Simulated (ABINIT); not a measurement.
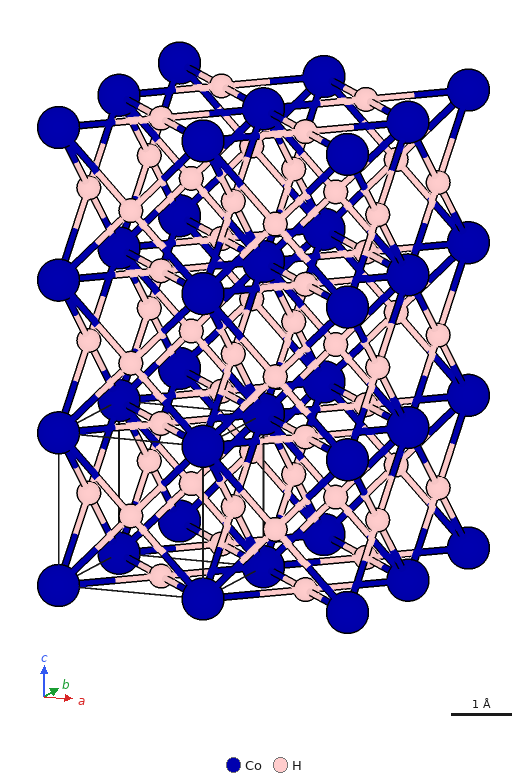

Fig. 1: The structure as given in the input (ball-and-stick view of the cell of the calculation, repeated 2 × 2 × 3, seen slightly off an axis). An atom can appear more than once, as a periodic image.

Run report: CoH3, hubbard response calculation (part 1 of 3)

CoH3 (4 atoms in the cell), computed with Kohn-Sham DFT of a periodic cell, revPBE, DFT+U, JTH PAW PBE v2.0, spin-polarised (ABINIT 10.8.3).

The structure derives from a Materials Project entry.

The input:
```
# Datasets
ndtset 2

# Pseudopotentials
pp_dirpath "./"
pseudos "Co.GGA_PBE-JTH.xml, H.GGA_PBE-JTH.xml"

# Structure
acell 3*1.0 Angstrom
rprim
     2.6113350000     0.0000000000     0.0000000000
     0.0000000000     2.6113350000     0.0000000000
     0.0000000000     0.0000000000     2.6113350000
ntypat 2
znucl 27 1
natom 4
typat 1 2 2 2
xred
            0.0            0.0            0.0
            1/2            1/2            0.0
            1/2            0.0            1/2
            0.0            1/2            1/2

# Plane-wave basis
ecut 598.650497 eV
pawecutdg 44.0
pawxcdev 0

# k points
kptopt 2
ngkpt 5 5 5
nshiftk 1
shiftk 0.0 0.0 0.0

# Exchange and correlation
ixc 14

# Bands and occupations
nband 15
occopt 3
tsmear 0.05 eV

# Spin
nsppol 2
spinat
     0.0000000000     0.0000000000     2.0000000000
     0.0000000000     0.0000000000     0.0000000000
     0.0000000000     0.0000000000     0.0000000000
     0.0000000000     0.0000000000     0.0000000000
nsym 1

# DFT+U
usepawu 1
lpawu 2 -1
upawu 0.0 0.0 eV
jpawu 0.0 0.0 eV
dmatpuopt 3

# SCF cycle
nstep 120
tolvrs 1.0e-9

# Output
prteig 0
prtebands 0
prtden 0
prtwf 0

# Linear response
irdwfk 1
macro_uj 4
pawujat 1
pawujv1 -0.1 eV
pawujv2 0.1 eV
```

File gs.abi:
```
# Pseudopotentials
pp_dirpath "./"
pseudos "Co.GGA_PBE-JTH.xml, H.GGA_PBE-JTH.xml"

# Structure
acell 3*1.0 Angstrom
rprim
     2.6113350000     0.0000000000     0.0000000000
     0.0000000000     2.6113350000     0.0000000000
     0.0000000000     0.0000000000     2.6113350000
ntypat 2
znucl 27 1
natom 4
typat 1 2 2 2
xred
            0.0            0.0            0.0
            1/2            1/2            0.0
            1/2            0.0            1/2
            0.0            1/2            1/2

# Plane-wave basis
ecut 598.650497 eV
pawecutdg 44.0
pawxcdev 0

# k points
kptopt 2
ngkpt 5 5 5
nshiftk 1
shiftk 0.0 0.0 0.0

# Exchange and correlation
ixc 14

# Bands and occupations
nband 15
occopt 3
tsmear 0.05 eV

# Spin
nsppol 2
spinat
     0.0000000000     0.0000000000     2.0000000000
     0.0000000000     0.0000000000     0.0000000000
     0.0000000000     0.0000000000     0.0000000000
     0.0000000000     0.0000000000     0.0000000000
nsym 1

# DFT+U
usepawu 1
lpawu 2 -1
upawu 0.0 0.0 eV
jpawu 0.0 0.0 eV
dmatpuopt 3

# SCF cycle
nstep 120
tolvrs 1.0e-9

# Output
prteig 0
prtebands 0
prtden 0
```

Launched with:
```bash
abinit gs.abi > log 2>&1
ln -s gso_WFK runi_DS1_WFK
ln -s gso_WFK runi_DS2_WFK
abinit run.abi > log 2>&1
lruj runo_DS1_LRUJ.nc runo_DS2_LRUJ.nc > lruj.log 2>&1
```

What the program printed:
```
.Version 10.8.3 of ABINIT
 DATASET    1 : space group P1 (#  1); Bravais aP (primitive triclinic)
================================================================================
 Values of the parameters that define the memory need for DATASET  1.
     intxc =       0    ionmov =       0      iscf =      17    lmnmax =      18
     lnmax =       6     mgfft =      24  mpssoang =       3    mqgrid =    3001
     natom =       4  nloc_mem =       2    nspden =       2   nspinor =       1
    nsppol =       2      nsym =       1    n1xccc =       1    ntypat =       2
    occopt =       3   xclevel =       2
       mpw =         606          nfft =       13824          nkpt =          63
 PAW method is used; the additional fine FFT grid is defined by:
   mgfftf=        30    nfftf =     27000
================================================================================
================================================================================

 DATASET    2 : space group P1 (#  1); Bravais aP (primitive triclinic)
================================================================================
 Values of the parameters that define the memory need for DATASET  2.
     intxc =       0    ionmov =       0      iscf =      17    lmnmax =      18
     lnmax =       6     mgfft =      24  mpssoang =       3    mqgrid =    3001
     natom =       4  nloc_mem =       2    nspden =       2   nspinor =       1
    nsppol =       2      nsym =       1    n1xccc =       1    ntypat =       2
    occopt =       3   xclevel =       2
       mpw =         606          nfft =       13824          nkpt =          63
 PAW method is used; the additional fine FFT grid is defined by:
   mgfftf=        30    nfftf =     27000
================================================================================
================================================================================

--------------------------------------------------------------------------------
------------- Echo of variables that govern the present computation ------------
--------------------------------------------------------------------------------
 -outvars: echo values of preprocessed input variables --------
            acell      1.8897261259E+00  1.8897261259E+00  1.8897261259E+00 Bohr
              amu      5.89332000E+01  1.00794000E+00
         atvshift1      -0.00367   -0.00367   -0.00367   -0.00367   -0.00367
                         0.00367    0.00367    0.00367    0.00367    0.00367
                         0.00000    0.00000    0.00000    0.00000    0.00000
                         0.00000    0.00000    0.00000    0.00000    0.00000
                         0.00000    0.00000    0.00000    0.00000    0.00000
                         0.00000    0.00000    0.00000    0.00000    0.00000
                         0.00000    0.00000    0.00000    0.00000    0.00000
                         0.00000    0.00000    0.00000    0.00000    0.00000
         atvshift2       0.00367    0.00367    0.00367    0.00367    0.00367
                        -0.00367   -0.00367   -0.00367   -0.00367   -0.00367
                         0.00000    0.00000    0.00000    0.00000    0.00000
                         0.00000    0.00000    0.00000    0.00000    0.00000
                         0.00000    0.00000    0.00000    0.00000    0.00000
                         0.00000    0.00000    0.00000    0.00000    0.00000
                         0.00000    0.00000    0.00000    0.00000    0.00000
                         0.00000    0.00000    0.00000    0.00000    0.00000
           diemix      4.50000000E-01
        dmatpuopt           3
             ecut      2.20000000E+01 Hartree
           irdwfk           1
                       outvar_i_n : Printing only first  50 k-points.
              ixc          14
           jdtset        1    2
                       outvar_i_n : Printing only first  50 k-points.
           kptopt           2
         kptrlatt        5    0    0      0    5    0      0    0    5
          kptrlen      2.46735399E+01
            lpawu           2      -1
         macro_uj        4
            natom           4
            nband          15
        natvshift        5
           ndtset           2
            ngfft          24      24      24
          ngfftdg          30      30      30
             nkpt          63
           nspden           2
           nsppol           2
            nstep         120
             nsym           1
           ntypat           2
                       prtocc : prtvol=0, do not print more k-points.
                       1.000000  1.000000  1.000000  1.000000  1.000000  1.000000
                       1.000000  1.000000  1.000000  1.000000  0.000000  0.000000
                       0.000000  0.000000  0.000000
                       1.000000  1.000000  1.000000  1.000000  1.000000  1.000000
                       1.000000  1.000000  1.000000  1.000000  0.000000  0.000000
                       0.000000  0.000000  0.000000
                       1.000000  1.000000  1.000000  1.000000  1.000000  1.000000
                       1.000000  1.000000  1.000000  1.000000  0.000000  0.000000
                       0.000000  0.000000  0.000000
                       1.000000  1.000000  1.000000  1.000000  1.000000  1.000000
                       1.000000  1.000000  1.000000  1.000000  0.000000  0.000000
                       0.000000  0.000000  0.000000
                       1.000000  1.000000  1.000000  1.000000  1.000000  1.000000
                       1.000000  1.000000  1.000000  1.000000  0.000000  0.000000
                       0.000000  0.000000  0.000000
                       1.000000  1.000000  1.000000  1.000000  1.000000  1.000000
                       1.000000  1.000000  1.000000  1.000000  0.000000  0.000000
                       0.000000  0.000000  0.000000
                       1.000000  1.000000  1.000000  1.000000  1.000000  1.000000
                       1.000000  1.000000  1.000000  1.000000  0.000000  0.000000
                       0.000000  0.000000  0.000000
                       1.000000  1.000000  1.000000  1.000000  1.000000  1.000000
                       1.000000  1.000000  1.000000  1.000000  0.000000  0.000000
                       0.000000  0.000000  0.000000
                       1.000000  1.000000  1.000000  1.000000  1.000000  1.000000
                       1.000000  1.000000  1.000000  1.000000  0.000000  0.000000
                       0.000000  0.000000  0.000000
                       1.000000  1.000000  1.000000  1.000000  1.000000  1.000000
                       1.000000  1.000000  1.000000  1.000000  0.000000  0.000000
                       0.000000  0.000000  0.000000
                       1.000000  1.000000  1.000000  1.000000  1.000000  1.000000
                       1.000000  1.000000  1.000000  1.000000  0.000000  0.000000
                       0.000000  0.000000  0.000000
                       1.000000  1.000000  1.000000  1.000000  1.000000  1.000000
                       1.000000  1.000000  1.000000  1.000000  0.000000  0.000000
                       0.000000  0.000000  0.000000
                       1.000000  1.000000  1.000000  1.000000  1.000000  1.000000
                       1.000000  1.000000  1.000000  1.000000  0.000000  0.000000
                       0.000000  0.000000  0.000000
                       1.000000  1.000000  1.000000  1.000000  1.000000  1.000000
                       1.000000  1.000000  1.000000  1.000000  0.000000  0.000000
                       0.000000  0.000000  0.000000
                       1.000000  1.000000  1.000000  1.000000  1.000000  1.000000
                       1.000000  1.000000  1.000000  1.000000  0.000000  0.000000
                       0.000000  0.000000  0.000000
                       1.000000  1.000000  1.000000  1.000000  1.000000  1.000000
                       1.000000  1.000000  1.000000  1.000000  0.000000  0.000000
                       0.000000  0.000000  0.000000
                       1.000000  1.000000  1.000000  1.000000  1.000000  1.000000
                       1.000000  1.000000  1.000000  1.000000  0.000000  0.000000
                       0.000000  0.000000  0.000000
                       1.000000  1.000000  1.000000  1.000000  1.000000  1.000000
                       1.000000  1.000000  1.000000  1.000000  0.000000  0.000000
                       0.000000  0.000000  0.000000
                       1.000000  1.000000  1.000000  1.000000  1.000000  1.000000
                       1.000000  1.000000  1.000000  1.000000  0.000000  0.000000
                       0.000000  0.000000  0.000000
                       1.000000  1.000000  1.000000  1.000000  1.000000  1.000000
                       1.000000  1.000000  1.000000  1.000000  0.000000  0.000000
                       0.000000  0.000000  0.000000
                       1.000000  1.000000  1.000000  1.000000  1.000000  1.000000
                       1.000000  1.000000  1.000000  1.000000  0.000000  0.000000
                       0.000000  0.000000  0.000000
                       1.000000  1.000000  1.000000  1.000000  1.000000  1.000000
                       1.000000  1.000000  1.000000  1.000000  0.000000  0.000000
                       0.000000  0.000000  0.000000
                       1.000000  1.000000  1.000000  1.000000  1.000000  1.000000
                       1.000000  1.000000  1.000000  1.000000  0.000000  0.000000
                       0.000000  0.000000  0.000000
                       1.000000  1.000000  1.000000  1.000000  1.000000  1.000000
                       1.000000  1.000000  1.000000  1.000000  0.000000  0.000000
                       0.000000  0.000000  0.000000
                       1.000000  1.000000  1.000000  1.000000  1.000000  1.000000
                       1.000000  1.000000  1.000000  1.000000  0.000000  0.000000
                       0.000000  0.000000  0.000000
                       1.000000  1.000000  1.000000  1.000000  1.000000  1.000000
                       1.000000  1.000000  1.000000  1.000000  0.000000  0.000000
                       0.000000  0.000000  0.000000
                       1.000000  1.000000  1.000000  1.000000  1.000000  1.000000
                       1.000000  1.000000  1.000000  1.000000  0.000000  0.000000
                       0.000000  0.000000  0.000000
                       1.000000  1.000000  1.000000  1.000000  1.000000  1.000000
                       1.000000  1.000000  1.000000  1.000000  0.000000  0.000000
                       0.000000  0.000000  0.000000
                       1.000000  1.000000  1.000000  1.000000  1.000000  1.000000
                       1.000000  1.000000  1.000000  1.000000  0.000000  0.000000
                       0.000000  0.000000  0.000000
                       1.000000  1.000000  1.000000  1.000000  1.000000  1.000000
                       1.000000  1.000000  1.000000  1.000000  0.000000  0.000000
                       0.000000  0.000000  0.000000
                       1.000000  1.000000  1.000000  1.000000  1.000000  1.000000
                       1.000000  1.000000  1.000000  1.000000  0.000000  0.000000
                       0.000000  0.000000  0.000000
                       1.000000  1.000000  1.000000  1.000000  1.000000  1.000000
                       1.000000  1.000000  1.000000  1.000000  0.000000  0.000000
                       0.000000  0.000000  0.000000
                       1.000000  1.000000  1.000000  1.000000  1.000000  1.000000
                       1.000000  1.000000  1.000000  1.000000  0.000000  0.000000
                       0.000000  0.000000  0.000000
                       1.000000  1.000000  1.000000  1.000000  1.000000  1.000000
                       1.000000  1.000000  1.000000  1.000000  0.000000  0.000000
                       0.000000  0.000000  0.000000
                       1.000000  1.000000  1.000000  1.000000  1.000000  1.000000
                       1.000000  1.000000  1.000000  1.000000  0.000000  0.000000
                       0.000000  0.000000  0.000000
                       1.000000  1.000000  1.000000  1.000000  1.000000  1.000000
                       1.000000  1.000000  1.000000  1.000000  0.000000  0.000000
                       0.000000  0.000000  0.000000
                       1.000000  1.000000  1.000000  1.000000  1.000000  1.000000
                       1.000000  1.000000  1.000000  1.000000  0.000000  0.000000
                       0.000000  0.000000  0.000000
                       1.000000  1.000000  1.000000  1.000000  1.000000  1.000000
                       1.000000  1.000000  1.000000  1.000000  0.000000  0.000000
                       0.000000  0.000000  0.000000
                       1.000000  1.000000  1.000000  1.000000  1.000000  1.000000
                       1.000000  1.000000  1.000000  1.000000  0.000000  0.000000
                       0.000000  0.000000  0.000000
                       1.000000  1.000000  1.000000  1.000000  1.000000  1.000000
                       1.000000  1.000000  1.000000  1.000000  0.000000  0.000000
                       0.000000  0.000000  0.000000
                       1.000000  1.000000  1.000000  1.000000  1.000000  1.000000
                       1.000000  1.000000  1.000000  1.000000  0.000000  0.000000
                       0.000000  0.000000  0.000000
                       1.000000  1.000000  1.000000  1.000000  1.000000  1.000000
                       1.000000  1.000000  1.000000  1.000000  0.000000  0.000000
                       0.000000  0.000000  0.000000
                       1.000000  1.000000  1.000000  1.000000  1.000000  1.000000
                       1.000000  1.000000  1.000000  1.000000  0.000000  0.000000
                       0.000000  0.000000  0.000000
                       1.000000  1.000000  1.000000  1.000000  1.000000  1.000000
                       1.000000  1.000000  1.000000  1.000000  0.000000  0.000000
                       0.000000  0.000000  0.000000
                       1.000000  1.000000  1.000000  1.000000  1.000000  1.000000
                       1.000000  1.000000  1.000000  1.000000  0.000000  0.000000
                       0.000000  0.000000  0.000000
                       1.000000  1.000000  1.000000  1.000000  1.000000  1.000000
                       1.000000  1.000000  1.000000  1.000000  0.000000  0.000000
                       0.000000  0.000000  0.000000
                       1.000000  1.000000  1.000000  1.000000  1.000000  1.000000
                       1.000000  1.000000  1.000000  1.000000  0.000000  0.000000
                       0.000000  0.000000  0.000000
                       1.000000  1.000000  1.000000  1.000000  1.000000  1.000000
                       1.000000  1.000000  1.000000  1.000000  0.000000  0.000000
```

Time and hardware: a run of the ABINIT calculation behind this (4 atoms in its input) took 2.5 min of wall time on one thread of Arm Neoverse V1. The host was shared with other jobs, which can slow a run.
